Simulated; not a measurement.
# Charge state −1 of Ta_Si in SiO2 (P3_121), part 2 of 2

How does the lattice of SiO2 (P3_121) respond to Ta_Si at charge −1, and which states lie at the filling edge? The model is a cell of 72 host atoms with 1 Si taken out and 1 Ta put in.

Plane-wave PAW DFT, r2SCAN; relaxation and single points of a defect supercell at fixed charge in a uniform background.

So far: The structure; Relaxation, r2SCAN.

**3. Levels and charges at this geometry**

Level of this step: plane-wave PAW DFT, r2SCAN; single point of a charged defect supercell on the structure relaxed with r2SCAN; PAW set soft_1.

Defect states can disperse in a cell of this size, so the energy is taken again at a 2×2×2 shifted mesh, on the relaxed structure. This run also reports how far each state near the gap is spread.

The sampling is now a 2×2×2 shifted mesh.

qm1.point/input.yaml

```yaml
crystal:
  checkpoint: "../qm1.relax.run"
  host: checkpoint
total_charge: -1
basis:
  ecutwfc: 500
  xc_grid: 2
hamiltonian:
  xc: r2scan
  pseudopotentials: { kind: paw, paw: { folder: soft_1 } }
kpoints:
  mp_grid: { grid: [2, 2, 2], shift: [0.5, 0.5, 0.5] }
scf:
  occupations: { method: fermi_dirac, width: 0.01 }
  max_iter: 100
output:
  forces: true
  eigenvalues: true
  charged_corrections:
    epsilon: [2.49, 2.49, 2.52]
    static_epsilon: [4.64, 4.64, 4.86]
    defect_position: [0.265514, 0.265514, 0.5]
  eigenstates: { localisation: true }
  populations: true
  band_densities: [{ bands: [v1, v1] }, { bands: [c1, c1] }]
  write_density: true
  write_potential: true
  volumetric_format: npy
checkpoint:
  read: "../qm1.relax.run"
  write: "../qm1.point.run"
  compress: false
  write_wavefunctions: false
  write_every: 100000
```

On the command line:

```sh
> dft run input.yaml --threads 4 --pin off --max-ram 15073MiB --backend cpu --events-out ev --progress --plain --runs-dir out
```

Numbers of over 12 decimals in the logs are rounded to 6 here.

Output:

```text
[...]
crystal.checkpoint: the structure is that of <dir>, a `relax` run, at its step 12: its result, under r2scan at a charge of -1 e; 72 atoms read, 0 with a starting moment; crystal.structure_sha256 for this input is
[...]
Crystal: 72 atoms, lattice volume = 908.797 Å³
Basis set: ecut = 500 eV, 23025 PW (Γ), exchange–correlation on 144×144×160 points (8 copies of the dense FFT grid, shifted against one another)
Bands: 269, of which v1, the nominal top of the filled ones, is band 197 counted from 1 (196 counted from 0)
Symmetry: 1 space group operations
[...]
k-points: 4 of 8 (time reversal used)
[...]
Stability of the state it starts from, as read at its close in the unpolarized treatment: not read negative (Ritz values of 1 − χ₀K, real part plus size of imaginary part, from 0.97 to 1.7, by its mixing steps under no symmetry)
[...]
SCF iter   6: F=-52018.041795 eV  HF=-52018.041795 eV  |F-HF|=6.98e-9  |Δ(HF+E_count)|=   3.78e-8  Δρ=1.69e-6  dr2=1.91e-8  dr2_τ=3.01e-9  ethr=2.54e-11  ⟨swp⟩=14.8  Hψ=7973  notcnv=0
SCF 1 converged in 6 iterations: F = -52018.041795 eV  dr2 = 1.91e-8
[...]
SCF converged after 6 iterations
Free energy (F): -52018.041795 eV
[...]
Internal energy: -52018.041795 eV  (E = F + TS)
E sigma→0 (E₀):  -52018.041795 eV
Fermi energy:    8.248405 eV
[...]
--- Forces (eV/Å), atoms counted from 1 ---
  atom   1  Si    -0.00151624    -0.00116552     0.00131071
  atom   2  Si    -0.02130975    -0.00745739    -0.01352295
  [... 1 atom left out ...]
  atom   4  O      0.00256266     0.01130812     0.01571371
  [... 4 atoms left out ...]
  atom   9  O     -0.00552948    -0.00560060     0.01286224
  atom  10  Ta     0.00505888     0.00710409     0.00039307
  [... 1 atom left out ...]
  atom  12  Si     0.00312382    -0.02433217     0.01612913
  [... 1 atom left out ...]
  atom  14  O     -0.00524487    -0.00907362    -0.01356914
  atom  15  O      0.00373892     0.00744052    -0.00921812
  atom  16  O      0.00670663     0.00394114    -0.01495760
  [... 13 atoms left out ...]
  atom  30  Si    -0.01232497     0.00513339     0.01177666
  [... 7 atoms left out ...]
  atom  38  Si     0.00783183    -0.00678216    -0.01314323
  [... 34 atoms left out ...]
  max |Σ_I F_I| component: 2.59e-3 eV/Å
[...]
F Makov-Payne    = n/a  (the rows are of the electrons' constant alone; dft place-levels tells what screens the charge)
[...]
--- Band table (eV) ---
[...]
[... further k-points left out ...]
--- Löwdin populations: 72 sites ---
  site symbol       q [e]
     0     Si      2.2052
     1     Si      2.2705
  [... 1 atom left out ...]
     3      O      6.7349
  [... 4 atoms left out ...]
     8      O      6.7357
     9     Ta     11.9122
  [... 1 atom left out ...]
    11     Si      2.2703
  [... 1 atom left out ...]
    13      O      6.7357
    14      O      6.7943
    15      O      6.7349
  [... 13 atoms left out ...]
    29     Si      2.2452
  [... 7 atoms left out ...]
    37     Si      2.2451
  [... 34 atoms left out ...]
  spilling = 0.013160 (of n_electrons = 394.000000)
--- Band densities, each state counted as filled ---
  window                                       electrons  max residual (eV)  cut levels
  bands: [v1, v1]                               2.000000             1.3e-9           0
  bands: [c1, c1]                               2.000000             1.6e-4           0
```

The job ended after 1.9 min (4 threads of Arm Neoverse V1, shared host; peak memory 5.6 GiB).

Reading the cycles: dr2 is the Hartree energy of the density residual (eV), the measure of convergence; HF is the Harris–Foulkes estimate of the energy, which meets the free energy F at convergence.

Under r2SCAN at a 2×2×2 shifted mesh the largest force component on this structure is 0.02 eV/Å.

States next to the filling edge at the first k-point, on the run's own zero (eigenstates.tsv). The participation number counts the atoms that a state is spread over, of 72; bands count from 0.

```tsv
spin	band	energy (eV)	occupation	participation	largest share on	share
both	191	2.186	2.00	27.0	O14	0.10
both	192	2.199	2.00	17.5	O33	0.14
both	193	2.231	2.00	24.1	O44	0.12
both	194	2.311	2.00	15.9	O14	0.16
both	195	2.537	2.00	6.8	O4	0.25
both	196	7.176	2.00	2.9	Ta10	0.57
both	197	9.519	0.00	2.7	Ta10	0.59
both	198	9.596	0.00	2.8	Ta10	0.58
both	199	9.640	0.00	2.7	Ta10	0.59
both	200	9.741	0.00	58.0	Ta10	0.06
both	201	10.036	0.00	26.5	Ta10	0.12
```

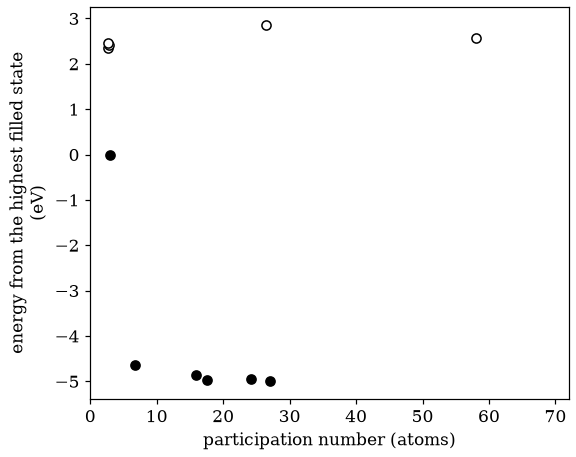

States next to the filling edge at the first k-point: energy against spread. Filled marks are occupied, open marks empty.

Under r2SCAN at the first k-point of a 2×2×2 shifted mesh, the highest filled state is spread over 3 of 72 atoms, and the lowest empty one, 2.34 eV above it, is spread over 3 of 72 atoms.

Valence electrons by atom (Löwdin), nearest atoms first, with the excess over far atoms of the same element, which can also hold differences between inequivalent host sites (the log counts sites from 0):

```tsv
atom	distance from the centre (Å)	electrons	excess
Ta10	0.05	11.912	-
O16	1.91	6.735	-0.060
O4	1.92	6.735	-0.060
O14	1.96	6.736	-0.060
O9	1.96	6.736	-0.060
Si12	3.01	2.270	0.063
Si2	3.02	2.271	0.064
Si30	3.14	2.245	0.038
```

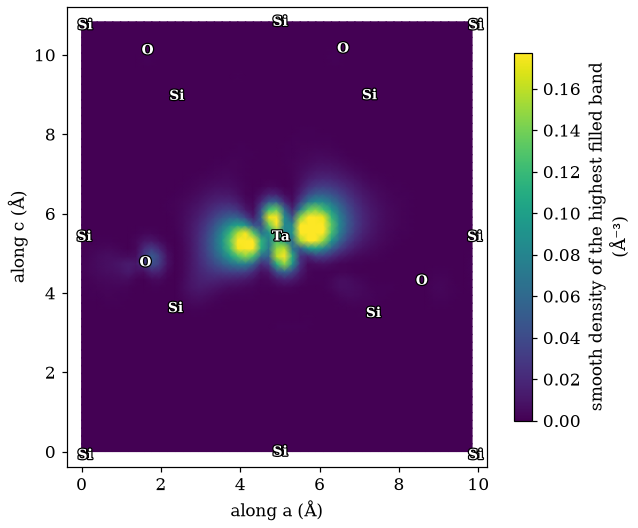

Smooth density of the highest filled band in the ac plane at fractional y = 0.266, through the centre, with atoms of Si and Ta and O within 0.45 Å of it.

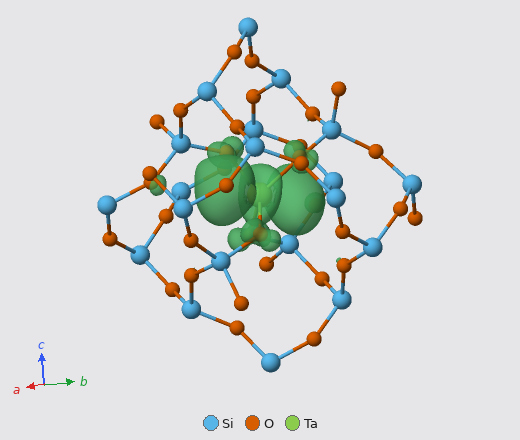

Surface of smooth density of the highest filled band = 0.029 Å⁻³, which holds about 70 % of the integral of its size. Atoms within 5.5 Å of the centre are drawn.

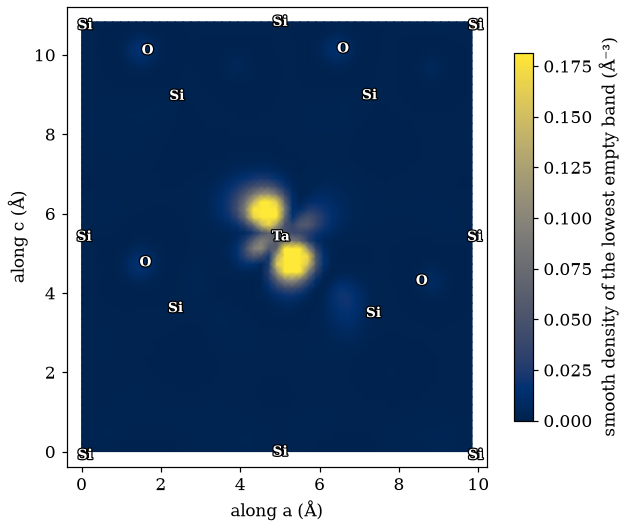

Smooth density of the lowest empty band in the ac plane at fractional y = 0.266, through the centre, with atoms of Si and Ta and O within 0.45 Å of it.

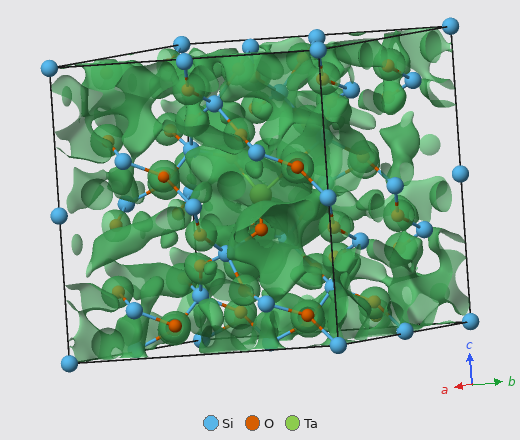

Surface of smooth density of the lowest empty band = 0.0016 Å⁻³, which holds about 70 % of the integral of its size. Bonds to atoms that aren't drawn are left out.

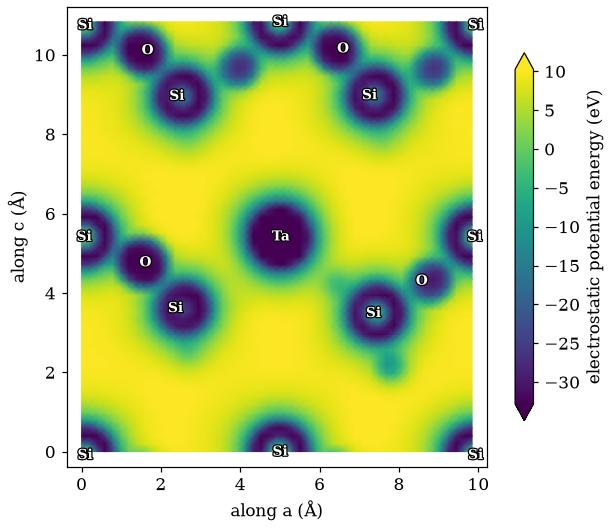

Electrostatic potential energy in the ac plane at fractional y = 0.266, through the centre, with atoms of Si and Ta and O within 0.45 Å of it. With pseudopotentials it is smooth inside the atoms' cores, unlike the true potential.

**4. Outcome**

```yaml
charge: −1
total_moment: none, the run has no spin polarisation
energy_gained_in_the_first_finished_relaxation_of_this_state_as_set_up: 13.98 eV, from the randomly displaced start
largest_displacement_from_the_ideal_sites: 0.74 Å
neighbours_of_ta10: O 1.93, O 1.93, O 1.94, O 1.94, Si 3.04, Si 3.04 Å
move_of_ta10_off_its_site: 0.04 Å
highest_filled_state_at_the_first_k_point: spread over 3 of 72 atoms
lowest_empty_state_at_the_first_k_point: 2.34 eV above it, spread over 3 of 72 atoms
```

What this shows: At charge −1 the cell relaxes by 13.98 eV from its start (a figure that depends in part on that start) in its first finished relaxation; after the last one (r2SCAN) atoms stand up to 0.74 Å from the ideal sites; at the first k-point the highest filled state is spread over 3 of 72 atoms and the lowest empty one lies 2.34 eV above it. The energy fell by 13.979 eV from the randomly displaced start; against the sites as typed, O14 ends farthest off, by 0.74 Å, once the mean shift is taken out. Keep in mind: r2SCAN makes the gap too small and tends to spread out bound carriers; spin–orbit coupling, which can matter with heavy atoms, is left out.

[Logs are printed without paths, hosts, clocks, repeated set-up lines and the standing remarks that a program may print on its own settings, such as how far it seeks lower states.]

[Hosts, paths, dates, database ids (printed as entryN), source tags and the programs' standing remarks are cut or masked in the printed files.]

[A defect's name tells the site on which it was built; relaxed atoms can leave that site.]

[For some hosts the program warned that the k-mesh of the response run may be too coarse for force constants and the static dielectric constant; such warnings are not shown here.]
